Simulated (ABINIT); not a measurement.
# GaS (P6_3/mmc): G0W0 in ABINIT against the wavefunction cutoff in GW, part 2 of 2

How does the gap of GaS (P6_3/mmc) converge in the wavefunction cutoff in GW?

ABINIT 10.8.3; PBE and many-body steps on it, plane waves. Known limits of the many-body steps: not at the basis limit; exchange with frozen shells missing; no spin-orbit coupling; coarse k mesh.

So far. Step 2 (Screening, 3×3×1 mesh, 137 bands, screening to 106.1 eV): Local fields lower ε∞ by 13 %. On a Γ-centred mesh this coarse the value itself is usually too large, while a short band sum pulls it down. Step 5 (18 Ha): The gap on the mesh goes from 1.65 eV to 2.55 eV, a correction of +0.90 eV.

### 7. 27 Ha

This step: G0W0 on PBE, plane waves, norm-conserving pseudopotentials.

run.abi

```
acell 3*1.0 Angstrom
rprim 
  3.585000000019 -0.000000000004 0.000000000000
  -1.792500000006 3.104701072586 0.000000000000
  0.000000000000 0.000000000000 15.500000000000
ntypat 2
znucl 31 16
natom 8
typat 1 1 1 1 2 2 2 2
xred 
  0.333333333333 0.666666666667 0.170000000000
  0.666666666667 0.333333333333 0.670000000000
  0.333333333333 0.666666666667 0.330000000000
  0.666666666667 0.333333333333 0.830000000000
  0.333333333333 0.666666666667 0.600000000000
  0.666666666667 0.333333333333 0.100000000000
  0.333333333333 0.666666666667 0.900000000000
  0.666666666667 0.333333333333 0.400000000000
pp_dirpath "pseudos"
pseudos "Ga.upf, S.upf"
ecut 36
ngkpt 3 3 1
nshiftk 1
shiftk 0 0 0
kptopt 1
chksymbreak 0
istwfk *1
occopt 1
irdwfk 1
optdriver 4
nband 137
gwcalctyp 0
ecutsigx 27
symsigma 1
nkptgw 1
kptgw 
  0.0000000000 0.0000000000 0.0000000000
bdgw 
  36 40
ecuteps 3.9
irdscr 1
ppmodel 1
ecutwfn 27
indata_prefix "in"
outdata_prefix "out"
tmpdata_prefix "tmp"
```

Launch:

```
$ OMP_NUM_THREADS=1 mpirun -n 8 abinit run.abi > log
```

Output:

```text
.Version 10.8.3 of ABINIT. v10.8.2 released Aug 2026.

 Symmetries : space group P6_3/m m c (#194); Bravais hP (primitive hexag.)
[... echo of the input left out ...]
== DATASET  1 ==================================================================
-   mpi_nproc: 8, omp_nthreads: 1 (-1 if OMP is not activated)

--- !DatasetInfo
iteration_state: {dtset: 1, }
dimensions: {natom: 8, nkpt: 3, mband: 137, nsppol: 1, nspinor: 1, nspden: 1, mpw: 7830, }
cutoff_energies: {ecut:  27.0, pawecutdg:  -1.0, }
[...]
38   3.710 -13.129 -15.440   1.948   0.782  -0.278 -13.412  -0.284   3.426
       39   5.361 -12.231  -7.850  -3.606   0.796  -0.257 -11.613   0.617   5.978
       40   6.061 -12.633  -8.048  -3.662   0.790  -0.265 -11.903   0.730   6.791

== END DATASET(S) ==============================================================
================================================================================

 -outvars: echo values of variables after computation  --------
           etotal      0.0000000000E+00
            nband         137
             nkpt           3
          spgroup         194
 [... the other variables as echoed above ...]

 Calculation completed.
```

It took 9.4 s on 8 MPI ranks of AMD EPYC 7R43, shared host; peak memory 1.5 GiB.

Numbers from this step:

```
G0W0 gap on the points computed              : 2.552 eV
starting gap on the mesh                     : 1.651 eV
k of the valence top                         : 0, 0, 0
k of the conduction bottom                   : 0, 0, 0
least direct G0W0 gap on the computed points : 2.552 eV
```

Against the run before, the gap moves by −0.003 eV.

### 8. Screening, 3×3×1 mesh, 137 bands, screening to 106.1 eV

This step: RPA screening on PBE, plane waves, norm-conserving pseudopotentials.

Changes to run.abi since step 7:

```diff
@@ -29,16 +29,8 @@
 irdwfk 1
-optdriver 4
+optdriver 3
 nband 137
-gwcalctyp 0
-ecutsigx 27
-symsigma 1
-nkptgw 1
-kptgw 
-  0.0000000000 0.0000000000 0.0000000000
-bdgw 
-  36 40
 ecuteps 3.9
-irdscr 1
-ppmodel 1
-ecutwfn 27
+inclvkb 2
+awtr 1
+symchi 1
 indata_prefix "in"
```

Output:

```text
.Version 10.8.3 of ABINIT. v10.8.2 released Aug 2026.

 Symmetries : space group P6_3/m m c (#194); Bravais hP (primitive hexag.)
[... echo of the input left out ...]
== DATASET  1 ==================================================================
-   mpi_nproc: 8, omp_nthreads: 1 (-1 if OMP is not activated)

--- !DatasetInfo
iteration_state: {dtset: 1, }
dimensions: {natom: 8, nkpt: 3, mband: 137, nsppol: 1, nspinor: 1, nspden: 1, mpw: 12039, }
cutoff_energies: {ecut:  36.0, pawecutdg:  -1.0, }
[...]
--------------------------------------------------------------------------------
[... chi0 elements left out ...]
 For q-point:  0.000010 0.000020 0.000030
  dielectric constant =   9.6682
  dielectric constant without local fields =  11.0619

  Average fulfillment of the sum rule on Im[epsilon] for q-point    1 :     46.74  [%]
[... wings left out ...]
  q-point number  2        q = ( 0.333333, 0.000000, 0.000000) [r.l.u.]
--------------------------------------------------------------------------------
[... chi0 elements left out ...]
  Average fulfillment of the sum rule on Im[epsilon] for q-point    2 :     43.15  [%]

 [... 1 further q-points ...]
```

It took 84 s on 8 MPI ranks; peak memory 2.8 GiB; 11 min of CPU time.

Numbers from this step:

- ε∞ with local fields, on this mesh, along the program's q direction: 9.668
- the same without local fields: 11.06
- plasma frequency: 24.65 eV
- plane waves in the screening matrix: 393

### 9. 36 Ha

This step: G0W0 on PBE, plane waves, norm-conserving pseudopotentials.

Changes to run.abi since step 8:

```diff
@@ -29,8 +29,15 @@
 irdwfk 1
-optdriver 3
+optdriver 4
 nband 137
+gwcalctyp 0
+ecutsigx 36
+symsigma 1
+nkptgw 1
+kptgw 
+  0.0000000000 0.0000000000 0.0000000000
+bdgw 
+  36 40
 ecuteps 3.9
-inclvkb 2
-awtr 1
-symchi 1
+irdscr 1
+ppmodel 1
 indata_prefix "in"
```

Output:

```text
.Version 10.8.3 of ABINIT. v10.8.2 released Aug 2026.

 Symmetries : space group P6_3/m m c (#194); Bravais hP (primitive hexag.)
[... echo of the input left out ...]
== DATASET  1 ==================================================================
-   mpi_nproc: 8, omp_nthreads: 1 (-1 if OMP is not activated)

--- !DatasetInfo
iteration_state: {dtset: 1, }
dimensions: {natom: 8, nkpt: 3, mband: 137, nsppol: 1, nspinor: 1, nspden: 1, mpw: 12039, }
cutoff_energies: {ecut:  36.0, pawecutdg:  -1.0, }
[...]
38   3.710 -13.127 -15.447   1.948   0.782  -0.278 -13.418  -0.291   3.419
       39   5.361 -12.227  -7.850  -3.605   0.796  -0.257 -11.613   0.614   5.975
       40   6.061 -12.630  -8.049  -3.662   0.790  -0.265 -11.904   0.727   6.788

== END DATASET(S) ==============================================================
================================================================================

 -outvars: echo values of variables after computation  --------
           etotal      0.0000000000E+00
            nband         137
             nkpt           3
          spgroup         194
 [... the other variables as echoed above ...]

 Calculation completed.
```

It took 17 s on 8 MPI ranks; peak memory 1.9 GiB; 2.2 min of CPU time.

This step gave:

```
G0W0 gap on the points computed              : 2.556 eV
starting gap on the mesh                     : 1.651 eV
k of the valence top                         : 0, 0, 0
k of the conduction bottom                   : 0, 0, 0
least direct G0W0 gap on the computed points : 2.556 eV
```

Against the run before, the gap moves by +0.004 eV.

### 10. Side by side

Times are wall times on 8 MPI ranks of AMD EPYC 7R43, shared host, good to a factor of about two. A run's time includes the screening step that it read.

```
    run   mesh  bands  screening cutoff (eV)  DFT gap (eV)  gap on the mesh (eV)  direct (eV)  ε∞ used     time
10.8 Ha  3×3×1    137                  106.1         1.651                 2.683        2.683     9.76     21 s
  18 Ha  3×3×1    137                  106.1         1.651                 2.555        2.555     9.74     31 s
  27 Ha  3×3×1    137                  106.1         1.651                 2.552        2.552     9.67     38 s
  36 Ha  3×3×1    137                  106.1         1.651                 2.556        2.556     9.67  1.7 min
```

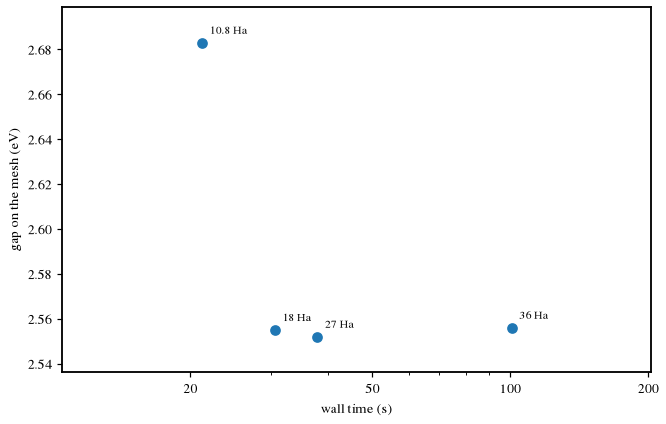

Result against wall time.

### 11. Outcome

```yaml
10p8_ha: 2.683 eV
18_ha: 2.555 eV
27_ha: 2.552 eV
36_ha: 2.556 eV
known_limits: not at the basis limit; exchange with frozen shells missing; no spin-orbit coupling; coarse k mesh
```

What this shows: The setting moved: wavefunction cutoff in GW. From 10.8 Ha to 36 Ha the gap moves by −0.13 eV, for 4.8 times the time. It holds to 0.03 eV from 18 Ha on. Bands and screening cutoff are coupled, so a series along one setting does not show full convergence. The exchange cutoff follows the wavefunction cutoff here. Bands and cutoff are finite, so the gap is not at the basis limit. The miss can reach some tenths of an eV and take either sign; the mesh is an error of its own. In the G0W0 runs levels were corrected at 1 k point alone, so a gap called «on the mesh» is the least over those, and an edge elsewhere would be missed. The 3×3×1 mesh is coarse for this cell, which bears on the long-range parts of exchange and screening. The norm-conserving file of at least one element keeps a d shell over frozen s and p shells of the same row. Exchange with those shells is missing from the self-energy, an error of 0.3 to 0.9 eV in cases checked, whose sign depends on which edge lies on those atoms. The many-body steps are scalar-relativistic: spin-orbit coupling is not in them.

[Paths, hosts, dates, memory and timing lines, banners, echoed tables and standing remarks are left out of the program output.]

[Logs are printed without paths, hosts, clocks, repeated set-up lines and the standing remarks that a program may print on its own settings, such as how far it seeks lower states.]

[Runs of the session that timed out or met a known fault of the program may be left out.]

[Hosts, paths, dates, database ids (printed as entryN), source tags and the programs' standing remarks are cut or masked in the printed files.]

[G0W0 gaps are taken among the corrected bands and points alone; a level outside them can change the order at an edge.]

[Where the unnamed code stands beside ABINIT at settings called matched, ABINIT's density can come from a denser mesh and the files from another edition; pairs whose starting gaps differed by over 0.03 eV were left out, so agreement reads better than it is.]
